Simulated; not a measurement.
# From density of states to photoemission: 1T-HfS₂ trilayer

1T-HfS₂ trilayer, with a = 3.640 Å in the plane. Calculated with the PBE functional (a plane-wave cutoff of 420 eV and 12 × 12 × 1 k-points). Each shell's density of states is weighted with its atomic cross section and its angular factor (linearly polarised light, analyser at 10°) and broadened (Gaussian of 0.2 eV, Lorentzian of 0.2 eV). Atoms further below the surface count less.

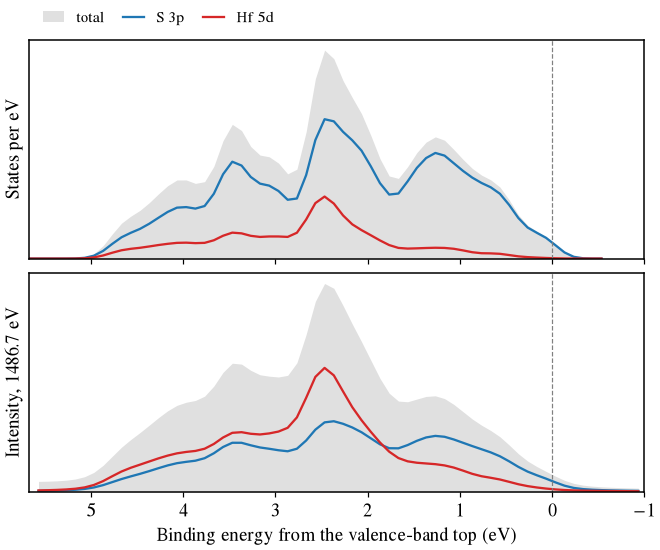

Of the filled states in the plot 75 % are S 3p, but they give 43 % of the intensity that these states yield at 1486.7 eV, since their cross section per electron is small. In the plot the spectrum peaks at 1.3 eV (S 3p, 59 %), 2.5 eV (Hf 5d, 60 %) and 3.5 eV (Hf 5d, 46 %). Another strong line lies outside the plot: Hf 4f at 11.9 eV. Measured levels of such inner shells lie deeper. Spin–orbit coupling, left out here, splits the Hf 4f line.

The levels are Kohn–Sham ones, so measured peaks can lie elsewhere, and satellites and background are missing. The run has no spin–orbit coupling, which matters for Hf.

The run (SCF, states at listed k-points and DOS, PBE, HfS2, 9 atoms, k-mesh 12×12×1, cutoff 420 eV) took 22 s on 4 threads of Arm Neoverse V2, shared host.
